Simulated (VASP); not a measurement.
Single-point calculation, with input and output: KMnO3 (part 1 of 2)

KMnO3 (P1, 5 atoms in the cell), computed with Kohn-Sham DFT of a periodic cell, PBE, VASP PAW PBE potentials, minimal, spin-polarised (VASP 6.6.1).

The structure derives from a Materials Project entry. It belongs to a series of runs on one base structure; here: scf = ALGO=Normal IMIX=4 AMIX=0.2 BMIX=1.0 MAXMIX=-45 NELMDL=-5 EDIFF=1e-06 NELM=60 AMIX_MAG=0.8 BMIX_MAG=0.0001 empty=6; atoms moved at random by about 0.1 A.

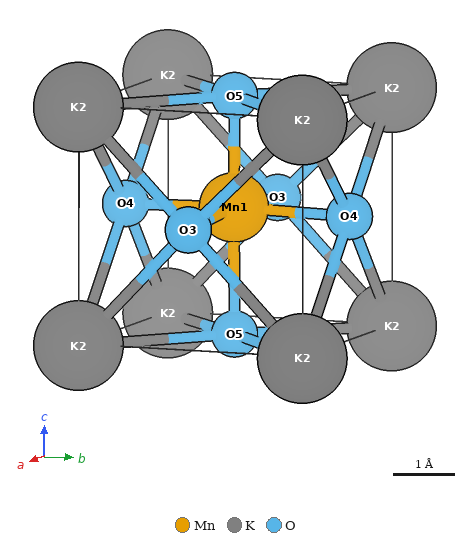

Figure 1. The input geometry (ball-and-stick view of the cell of the calculation, seen slightly off an axis; atoms are numbered from 1 in the order of the input).

**INCAR**
```
SYSTEM = KMnO3
PREC = Accurate
ENCUT = 500
EDIFF = 1E-6
ISMEAR = 0
SIGMA = 0.05
LREAL = .False.
LASPH = .True.
NELM = 60
ALGO = Normal
ISIF = 2
LWAVE = .False.
LCHARG = .False.
ISPIN = 2
MAGMOM = 4 0 0 0 0
LORBIT = 11
LMAXMIX = 4
GGA = PE
NBANDS = 22
IMIX = 4
AMIX = 0.2
BMIX = 1.0
MAXMIX = -45
NELMDL = -5
AMIX_MAG = 0.8
BMIX_MAG = 1E-4
```

**KPOINTS**
```
regular mesh
0
Gamma
  5 5 5
  0 0 0
```

**POSCAR**
```
KMnO3
1.0
    3.9561780000      0.0000000000      0.0000000000
    0.0000000000      3.9561780000      0.0000000000
    0.0000000000      0.0000000000      3.9561780000
Mn K O
1 1 3
Direct
    0.4921040000      0.4898360000      0.5302060000
    0.0018960000     -0.0014860000     -0.0066090000
    0.0243680000      0.4986850000      0.5085170000
    0.5023930000      0.0099580000      0.5218500000
    0.4874840000      0.4908750000     -0.0013240000
```

Launched with:
```bash
cat potpaw_PBE.64/Mn/POTCAR potpaw_PBE.64/K_pv/POTCAR potpaw_PBE.64/O/POTCAR > POTCAR
mpirun -np 1 vasp_std > vasp.out
```

**OSZICAR**
```
N       E                     dE             d eps       ncg     rms          rms(c)
DAV:   1     0.301702931477E+03    0.30170E+03   -0.14691E+04  5672   0.145E+03
DAV:   2    -0.115849642847E+01   -0.30286E+03   -0.28655E+03  6218   0.378E+02
DAV:   3    -0.447988768332E+02   -0.43640E+02   -0.41051E+02  7704   0.141E+02
DAV:   4    -0.464303102759E+02   -0.16314E+01   -0.16144E+01  6716   0.279E+01
DAV:   5    -0.464808896774E+02   -0.50579E-01   -0.50567E-01  7172   0.531E+00    0.320E+01
DAV:   6    -0.311244867199E+02    0.15356E+02   -0.26163E+01  7342   0.687E+01    0.188E+01
DAV:   7    -0.314542289880E+02   -0.32974E+00   -0.30937E+00  8266   0.280E+01    0.102E+01
DAV:   8    -0.318200496908E+02   -0.36582E+00   -0.30352E+00  7662   0.299E+01    0.189E+01
DAV:   9    -0.314707874704E+02    0.34926E+00   -0.18673E-01  8206   0.762E+00    0.149E+01
DAV:  10    -0.312612890632E+02    0.20950E+00   -0.33440E+00  8204   0.309E+01    0.862E+00
DAV:  11    -0.311193580767E+02    0.14193E+00   -0.22354E-01  8452   0.785E+00    0.261E+00
DAV:  12    -0.311118248146E+02    0.75333E-02   -0.63766E-02  8288   0.401E+00    0.157E+00
DAV:  13    -0.311188746367E+02   -0.70498E-02   -0.12772E-02  8016   0.101E+00    0.119E+00
DAV:  14    -0.311197681399E+02   -0.89350E-03   -0.63931E-03  8186   0.183E+00    0.599E-01
DAV:  15    -0.311211406202E+02   -0.13725E-02   -0.22600E-03  7996   0.425E-01    0.535E-01
DAV:  16    -0.311223261863E+02   -0.11856E-02   -0.11211E-03  8384   0.385E-01    0.592E-01
DAV:  17    -0.311213683788E+02    0.95781E-03   -0.17114E-03  8200   0.839E-01    0.379E-01
DAV:  18    -0.311220575084E+02   -0.68913E-03   -0.20367E-03  8520   0.464E-01    0.336E-01
DAV:  19    -0.311219565343E+02    0.10097E-03   -0.45662E-04  8336   0.443E-01    0.189E-01
DAV:  20    -0.311219122505E+02    0.44284E-04   -0.38422E-04  8324   0.368E-01    0.113E-01
DAV:  21    -0.311219139060E+02   -0.16555E-05   -0.17877E-04  8132   0.165E-01    0.939E-02
DAV:  22    -0.311219843003E+02   -0.70394E-04   -0.16059E-04  8372   0.125E-01    0.102E-01
DAV:  23    -0.311219389093E+02    0.45391E-04   -0.13351E-04  8284   0.264E-01    0.336E-02
DAV:  24    -0.311219450292E+02   -0.61198E-05   -0.27864E-05  7890   0.436E-02    0.233E-02
DAV:  25    -0.311219455238E+02   -0.49465E-06   -0.71087E-06  5986   0.221E-02
   1 F= -.31121946E+02 E0= -.31115493E+02  d E =-.129059E-01  mag=     2.9606
```

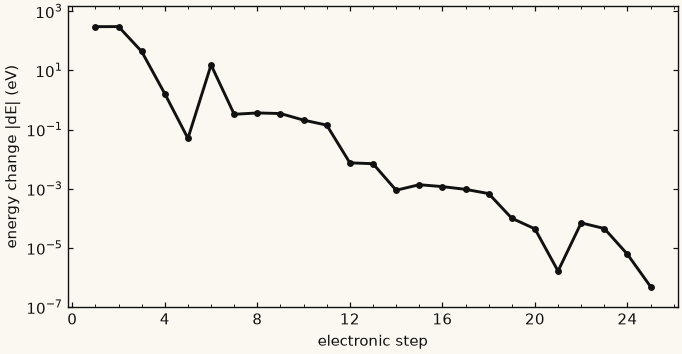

Figure 2. Convergence of the self-consistent field: energy change |dE| against the electronic step. It takes 25 electronic steps. The density is held fixed in the first few steps, and dE rises again when its update begins.

**Parts of OUTCAR**
```
SYSTEM = KMnO3
   PREC = Accurate
   ENCUT = 500
   EDIFF = 1E-6
   ISMEAR = 0
   LREAL = .False.
   LASPH = .True.
   NELM = 60
   ISIF = 2
   ISPIN = 2
   LORBIT = 11
   GGA = PE
   IMIX = 4
   AMIX = 0.2
   NELMDL = -5
   AMIX_MAG = 0.8

 Found     63 irreducible k-points:

 Following reciprocal coordinates:
            Coordinates               Weight
  0.000000  0.000000  0.000000      1.000000
  0.200000  0.000000  0.000000      2.000000
  0.000000  0.200000  0.000000      2.000000
  0.000000  0.000000  0.200000      2.000000
  0.400000  0.000000  0.000000      2.000000
  0.000000  0.400000  0.000000      2.000000
   k-points           NKPTS =     63   k-points in BZ     NKDIM =     63   number of bands    NBANDS=     22
   number of dos      NEDOS =    301   number of ions     NIONS =      5
   total plane-waves  NPLWV =  27000
   dimension x,y,z NGX =    30 NGY =   30 NGZ =   30
   dimension x,y,z NGXF=    60 NGYF=   60 NGZF=   60
   ions per type =               1   1   3
   NGX,Y,Z   is equivalent  to a cutoff of  12.61, 12.61, 12.61 a.u.
   NGXF,Y,Z  is equivalent  to a cutoff of  25.21, 25.21, 25.21 a.u.
 SYSTEM =  KMnO3
   PREC   = accura    normal or accurate (medium, high low for compatibility)
   ISTART =      0    job   : 0-new  1-cont  2-samecut
   ICHARG =      2    charge: 1-file 2-atom 10-const
   ISPIN  =      2    spin polarized calculation?
   LNONCOLLINEAR =      F non collinear calculations
   LSORBIT =      F    spin-orbit coupling
   LASPH  =      T    aspherical Exc in radial PAW
   ENCUT  =  500.0 eV  36.75 Ry    6.06 a.u.   7.21  7.21  7.21*2*pi/ulx,y,z
   NELM   =     60;   NELMIN=  2; NELMDL= -5     # of ELM steps
   EDIFF  = 0.1E-05   stopping-criterion for ELM
   LREAL  =      F    real-space projection
   EDIFFG = 0.1E-04   stopping-criterion for IOM
   NSW    =      0    number of steps for IOM
   IBRION =     -1    ionic relax: 0-MD 1-quasi-New 2-CG
   NFREE  =      0    steps in history (QN), initial steepest desc. (CG)
   ISIF   =      2    stress and relaxation
   ISYM   =      2    0-nonsym 1-usesym 2-fastsym
   POTIM  = 0.5000    time-step for ionic-motion
   TEBEG  =    0.0;   TEEND  =   0.0 temperature during run
   PSTRESS=    0.0 pullay stress
   NELECT =      32.0000    total number of electrons
   NUPDOWN=      -1.0000    fix difference up-down
   EMIN   =  10.00;   EMAX   =-10.00  energy-range for DOS
   EFERMI =   0.00;   METHOD = LEGACY
   ISMEAR =     0;   SIGMA  =   0.05  broadening in eV -4-tet -1-fermi 0-gaus
   EFERMI_NEDOS =   21; number of points for ismear=-14 and -15
   IALGO  =     38    algorithm
   IMIX   =      4    mixing-type and parameters
     AMIX     =   0.20;   BMIX     =  1.00
     AMIX_MAG =   0.80;   BMIX_MAG =  0.00
  volume/ion in A,a.u.               =      12.38        83.57
  Fermi-wavevector in a.u.,A,eV,Ry     =   1.313759  2.482644 23.483144  1.725962
  Thomas-Fermi vector in A             =   2.444059
   LORBIT       =     11    0 simple, 1 ext, 2 COOP (PROOUT), +10 PAW based schemes
   GGA     = PE    functional components
   LHFCALC =     F    Hartree Fock is set to
   AEXX    =    0.0000 exact exchange contribution
   IVDW    =     0    specifies the selected vdW correction
   LEPSILON=     F    determine dielectric tensor
   LRPA    =     F    only Hartree local field effects (RPA)
 spin polarized calculation
 Gauss-broadening in eV      SIGMA  =   0.05
  energy-cutoff  :      500.00
  volume of cell :       61.92
 maximum number of plane-waves:      1594
 NGX is ok and might be reduce to    30
   NGX = 15   NGY = 15   NGZ = 15

 number of electron      32.0000001 magnetization       2.9605501

 Free energy of the ion-electron system (eV)
  ---------------------------------------------------
  ext. energy  EPLUGINS =         0.00000000
  ---------------------------------------------------
  free energy    TOTEN  =       -31.12194552 eV

  energy without entropy =      -31.10903959  energy(sigma->0) =      -31.11549256

 E-fermi :  -0.3344     XC(G=0): -10.4983     alpha+bet : -9.2070

 val. band max:       -0.3354117658   @ k =   0.4000  -0.2000   0.0000
 cond. band min:      -0.3331060876   @ k =   0.2000   0.4000   0.2000
 fundamental gap:      0.0023056783
 Fermi energy:        -0.3344028861

 spin component 1

 k-point     1 :       0.0000    0.0000    0.0000
  band No.  band energies     occupation
      1     -18.0155      1.00000
      2     -16.8710      1.00000
      3     -16.8135      1.00000
      4     -10.7312      1.00000
      5     -10.7245      1.00000
      6     -10.7158      1.00000
      7      -3.7903      1.00000
      8      -3.7415      1.00000
      9      -3.7213      1.00000
     10      -2.7544      1.00000
     11      -2.6817      1.00000
     12      -2.5918      1.00000
     13      -1.6002      1.00000
     14      -1.4355      1.00000
     15      -1.4184      1.00000
     16      -1.2163      1.00000
     17      -1.0753      1.00000
     18      -0.7490      1.00000
     19      -0.2985      0.15470
     20      -0.1488      0.00000
     21       6.8093      0.00000
     22       8.2951      0.00000

 k-point     2 :       0.2000    0.0000    0.0000
  band No.  band energies     occupation
      1     -17.9289      1.00000
      2     -16.9057      1.00000
      3     -16.8132      1.00000
      4     -10.7103      1.00000
      5     -10.6996      1.00000
      6     -10.6619      1.00000
      7      -4.4636      1.00000
      8      -3.7819      1.00000
      9      -3.7317      1.00000
     10      -3.0650      1.00000
     11      -3.0075      1.00000
     12      -2.6010      1.00000
     13      -1.8519      1.00000
     14      -1.5618      1.00000
     15      -1.4398      1.00000
     16      -1.0657      1.00000
     17      -0.8791      1.00000
     18      -0.7185      1.00000
     19      -0.2761      0.04945
     20       0.6780      0.00000
     21       7.5309      0.00000
     22       8.7405      0.00000

 k-point     3 :       0.0000    0.2000    0.0000
  band No.  band energies     occupation
      1     -17.9361      1.00000
      2     -16.8676      1.00000
      3     -16.8420      1.00000
      4     -10.7091      1.00000
      5     -10.6943      1.00000
      6     -10.6690      1.00000
      7      -4.4260      1.00000
      8      -3.7929      1.00000
      9      -3.7158      1.00000
     10      -3.0618      1.00000
     11      -3.0457      1.00000
     12      -2.6755      1.00000
     13      -1.8169      1.00000
     14      -1.6104      1.00000
     15      -1.5053      1.00000
     16      -0.9999      1.00000
     17      -0.8504      1.00000
     18      -0.7404      1.00000
     19      -0.1580      0.00000
     20       0.6390      0.00000
     21       7.5370      0.00000
     22       8.7600      0.00000

 k-point     4 :       0.0000    0.0000    0.2000
  band No.  band energies     occupation
      1     -17.9238      1.00000
      2     -16.9111      1.00000
      3     -16.8113      1.00000
      4     -10.7099      1.00000
      5     -10.7034      1.00000
      6     -10.6605      1.00000
      7      -4.4715      1.00000
      8      -3.7599      1.00000
      9      -3.7217      1.00000
     10      -3.0874      1.00000
     11      -3.0081      1.00000
     12      -2.6418      1.00000
     13      -1.9045      1.00000
     14      -1.5996      1.00000
     15      -1.4319      1.00000
     16      -1.0440      1.00000
     17      -0.8390      1.00000
     18      -0.6457      1.00000
     19      -0.2518      0.00970
     20       0.6545      0.00000
     21       7.5338      0.00000
     22       8.7509      0.00000

 k-point     5 :       0.4000    0.0000    0.0000
  band No.  band energies     occupation
      1     -17.7837      1.00000
      2     -16.9686      1.00000
      3     -16.8043      1.00000
      4     -10.6731      1.00000
      5     -10.6642      1.00000
      6     -10.5733      1.00000
      7      -5.3534      1.00000
      8      -3.7713      1.00000
      9      -3.6898      1.00000
     10      -3.4596      1.00000
     11      -3.4184      1.00000
     12      -2.5938      1.00000
     13      -2.3781      1.00000
     14      -1.7593      1.00000
     15      -1.5035      1.00000
     16      -1.0643      1.00000
     17      -0.5169      1.00000
     18      -0.3040      0.19529
     19      -0.2060      0.00014
     20       1.4012      0.00000
     21       8.9573      0.00000
     22       9.5120      0.00000
```

Cost: the PBE single point behind this (5 atoms in its input) needed 3 min (wall time) on one MPI rank of Intel Xeon 6975P-C (Granite Rapids). The host was shared with other jobs, which can slow a run.
